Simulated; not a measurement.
# Lu₂Ti₂O₇: crystal structure

Lu₂Ti₂O₇ in the cubic space group Fd3̄m, a = 9.964 Å. The picture shows the structure after relaxing cell and atoms with PBEsol.

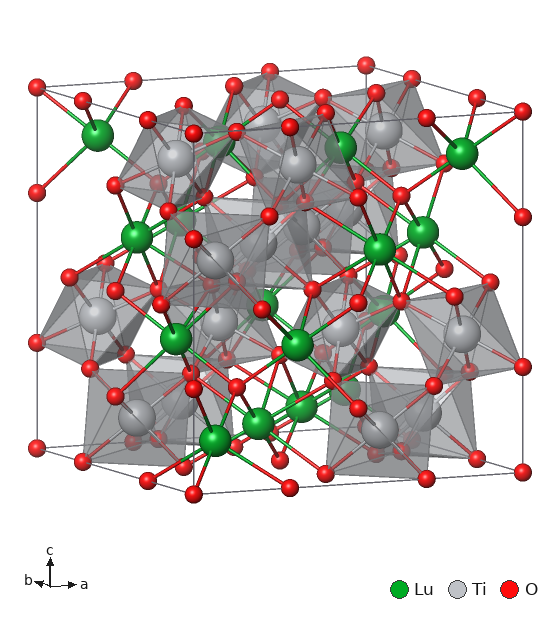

The Ti atoms sit inside the shaded polyhedra. Thin lines mark the conventional cell.

Each Lu has eight O neighbours, two at 2.16 Å and six at 2.43 Å, at the corners of a distorted cube. Around each Ti lie six O, at the corners of a distorted octahedron, 1.94 Å away. The LuO₈ cubes share edges with one another. The TiO₆ octahedra share corners with one another. Taken together, the bonds run through the whole crystal in three dimensions.

With 8 formula units in a cell of 989.2 Å³ the density is 7.49 g/cm³.

Cost of the run (cell relaxation, PBEsol, Lu2Ti2O7, 22 atoms, k-mesh 4×4×4, cutoff 420 eV): 1.7 s of wall time on 1 × NVIDIA GB200 (shared by up to 2 runs) with 16 threads of Arm Neoverse V2, shared host.
